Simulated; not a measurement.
# Optical spectrum of YCl (model structure), level by level, part 2 of 2

Aim: to see which settings the spectrum of YCl (model structure) depends on, and what each costs. The structure is a model built here, which may or may not match a known phase.

DFT, PBE, plane-wave PAW, default files, scalar-relativistic, independent-particle optical response without local fields.

So far. Step 4 (Line width, 0.3 eV): The strongest peak goes from 5.44 to 5.71 eV, at about the same cost. Step 6 (Functional LDA): The strongest peak goes from 5.44 to 6.04 eV, at about the same cost.

## 7. Functional r2SCAN (continued)

Level of this step: DFT, r2SCAN, plane-wave PAW, default files, scalar-relativistic, independent-particle optical response without local fields.

The absorbance of the free sheet has structure finer than the step of the table below, so its rows give means over 0.5 eV, whole bins alone (the curve runs from 0.3 to 10 eV). Peaks (eV: height): base run 2.40: 12.6, 5.45: 15.4, 5.70: 13.7, 6.15: 15.1, 7.00: 10.00, 7.80: 12.2, 8.90: 13.8; functional r2SCAN 2.60: 13.5, 5.95: 15.2, 6.60: 17.7, 7.65: 10.7, 8.45: 12.2, 9.00: 11.9, 9.65: 14.5.

The runs together. The absorbance of the free sheet by photon energy; means over each step:

| photon energy (eV) | base run (%) | functional r2SCAN (%) |
| --- | --- | --- |
| 1.0 | 0.398 | 0.433 |
| 1.5 | 1.21 | 0.633 |
| 2.0 | 2.83 | 2.01 |
| 2.5 | 10.4 | 7.53 |
| 3.0 | 8.38 | 9.13 |
| 3.5 | 3.48 | 5.34 |
| 4.0 | 3.17 | 3.16 |
| 4.5 | 5.48 | 3.64 |
| 5.0 | 7.18 | 6.63 |
| 5.5 | 13.0 | 6.23 |
| 6.0 | 12.7 | 12.0 |
| 6.5 | 5.80 | 13.4 |
| 7.0 | 9.01 | 5.84 |
| 7.5 | 8.73 | 7.76 |
| 8.0 | 10.6 | 7.52 |
| 8.5 | 10.7 | 10.7 |
| 9.0 | 12.8 | 11.0 |
| 9.5 | 10.4 | 12.1 |

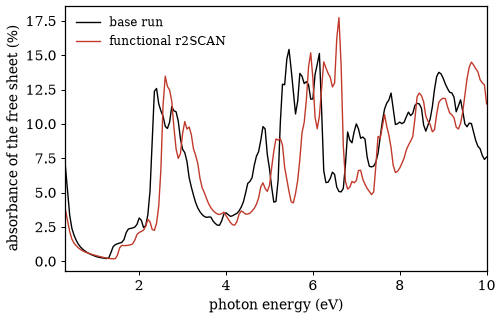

Absorbance of the free sheet against photon energy.

The strongest peak goes from 5.44 to 6.59 eV, at 2.3 times the base run's time.

## 8. Open boundary along the normal

A sheet's results per area should not hang on the cell's height; this step tests that.

This step: DFT, PBE, plane-wave PAW, default files, scalar-relativistic, independent-particle optical response without local fields.

The input, input.yaml:

```yaml
crystal:
  lattice:
    - [3.7440196331, 0.0, 0.0]
    - [1.8720098165, 3.2424161145, 0.0]
    - [0.0, 0.0, 21.34]
  atoms:
    - { symbol: "Y", position: [0.6666666667, 0.6666666667, 0.4333672839] }
    - { symbol: "Y", position: [0.3333333333, 0.3333333333, 0.5666327161] }
    - { symbol: Cl, position: [0.0, 0.0, 0.3513561691] }
    - { symbol: Cl, position: [0.0, 0.0, 0.6486438309] }
  periodic: [true, true, false]
kpoints:
  mp_grid: { grid: [11, 11, 1] }
scf:
  occupations: { method: fermi_dirac, width: 0.05 }
hamiltonian:
  xc: pbe
  pseudopotentials: { kind: paw }
output:
  optics:
    e_range: [0, 10]
    de: 0.05
    sigma: 0.05
    drude_damping: 0.03
    nscf_kmesh: { grid: [21, 21, 1] }
    bands: { spectra_wanted_up_to: 10 }
```

Run with:

```
> dft run input.yaml --threads 4 --pin off --max-ram 8192MiB --backend cpu --events-out ev --progress --plain --runs-dir out
```

Numbers of over 12 decimals in the logs are rounded to 6 here.

The program printed:

```text
[...]
Crystal: 4 atoms, lattice volume = 442.955 Å³
Basis set: ecut = 420 eV, 8713 PW (Γ)
Bands: 22, of which v1, the nominal top of the filled ones, is band 18 counted from 1 (17 counted from 0)
[...]
k-points: 16 of 121
[...]
SCF 1 converged in 12 iterations: F = -9862.258089 eV  dr2 = 1.56e-12
[...]
SCF converged after 12 iterations
Free energy (F): -9862.258089 eV
[...]
Fermi energy:    -4.679825 eV
[...]
(head of the table of spectra)
# intraband_term = drude
# n_periodic_directions = 2
[...]
# eps1_interband_at_0_completed(xx yy zz) = 58.535053 58.535053 5.493207
# k_sum = mesh_cells
# eps2_relative_error = 0.0026
# drude_weight_relative_error = 0.0099
# eps1_interband_at_0_relative_error = 0.0095
# f_sum_interband_n_eff(xx yy zz) = 28.525392 28.525392 28.799847
# f_sum_interband_n_eff_momentum_only(xx yy zz) = 32.268517 32.268517 32.562852
# fermi_ev = -4.679907
# fermi_mp_grid = 21 21 1
# fermi_mp_shift = 0 0 0
# occupation_method = fermi_dirac
# smearing_width_ev = 5e-2
# drude_damping_ev = 3e-2
[...]
# drude_plasma_energy_ev(xx yy zz) = 0.766600 0.766600 0.000000
# f_sum_intraband_n_eff(xx yy zz) = 0.188792 0.188792 0.000000
# f_sum_n_eff(xx yy zz) = 28.714184 28.714184 28.799847 of n_electrons = 36.000000
```

It took 1.7 min on 4 threads of Intel Xeon Platinum 8488C (Sapphire Rapids), shared host; peak memory 2.2 GiB.

This step gave:

| Item | Value |
| --- | --- |
| strongest absorbance peak | 5.441 eV |
| peak absorbance | 15.47 % |
| bands summed | 70 |
| spectra valid up to | 15.34 eV |
| program's estimate of the k-sum error in Im epsilon | 0.26 % |
| electrons in the f-sum | 28.71 |

The absorbance of the free sheet has structure finer than the step of the table below, so its rows give means over 0.5 eV, whole bins alone (the curve runs from 0.3 to 10 eV). Peaks (eV: height): base run 2.40: 12.6, 5.45: 15.4, 5.70: 13.7, 6.15: 15.1, 7.00: 10.00, 7.80: 12.2, 8.90: 13.8; open boundary along the normal 2.40: 12.6, 5.45: 15.4, 5.70: 13.7, 6.15: 15.1, 7.00: 10.2, 7.80: 11.9, 8.90: 13.7.

The runs together. Absorbance of the free sheet against photon energy; means over each step:

| photon energy (eV) | base run (%) | open boundary along the normal (%) |
| --- | --- | --- |
| 1.0 | 0.398 | 0.398 |
| 1.5 | 1.21 | 1.21 |
| 2.0 | 2.83 | 2.83 |
| 2.5 | 10.4 | 10.4 |
| 3.0 | 8.38 | 8.38 |
| 3.5 | 3.48 | 3.48 |
| 4.0 | 3.17 | 3.17 |
| 4.5 | 5.48 | 5.48 |
| 5.0 | 7.18 | 7.18 |
| 5.5 | 13.0 | 13.0 |
| 6.0 | 12.7 | 12.7 |
| 6.5 | 5.80 | 5.77 |
| 7.0 | 9.01 | 9.06 |
| 7.5 | 8.73 | 8.68 |
| 8.0 | 10.6 | 10.7 |
| 8.5 | 10.7 | 10.5 |
| 9.0 | 12.8 | 13.0 |
| 9.5 | 10.4 | 10.5 |

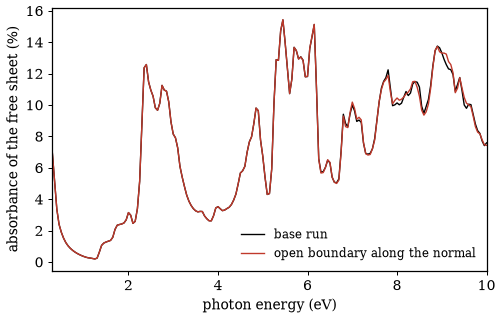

Absorbance of the free sheet, plotted against photon energy.

The strongest peak stays at 5.44 eV, at 2.5 times the base run's time.

## 9. Cost and result

Missteps, static runs and runs along another axis are left out of this table.

Times are for 4 threads of Intel Xeon Platinum 8488C (Sapphire Rapids), shared host. Results by setting:

| no. | run | strongest absorbance peak (eV) | time | memory (GiB) |
| --- | --- | --- | --- | --- |
| 1 | spectrum | 5.441 | 41 s | 1.7 |
| 2 | line width, 0.3 eV | 5.710 | 46 s | 1.6 |
| 3 | functional LDA | 6.039 | 41 s | 1.6 |
| 4 | functional r2SCAN | 6.590 | 96 s | 2.3 |
| 5 | open boundary along the normal | 5.441 | 1.7 min | 2.2 |

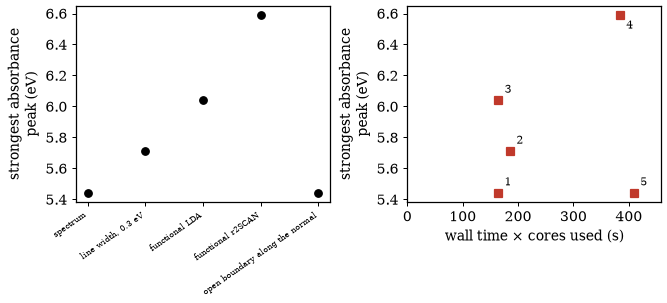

The series as plots; the last panel sets the first result against cost, with the runs numbered as in the table.

## 10. Results

| Item | Value |
| --- | --- |
| strongest absorbance peak | 5.44 eV |
| peak absorbance | 15.5 % |

In the base run the highest peak of the absorbance, the carriers’ rise at the lowest energies apart, is 15.5 % of normally incident light, at 5.44 eV (E ∥ x, up to 10 eV). The carriers' damping of 0.03 eV is typed, not computed; it shapes the response at the lowest energies. In the base run the cell is 21.3 Å high, and the in-plane polarisability is (ε − 1) times that height over 4π; a run in another cell uses its own height. Bands touch or overlap by little at this level, so the carriers are few and their weight hangs on smearing, mesh and functional. The Fermi-Dirac width of 0.05 eV acts as an electron temperature of 580 K in the carriers' term.

[Logs are printed without paths, hosts, clocks, repeated set-up lines and the standing remarks that a program may print on its own settings, such as how far it seeks lower states.]

[Hosts, paths, dates, database ids (printed as entryN), source tags and the programs' standing remarks are cut or masked in the printed files.]
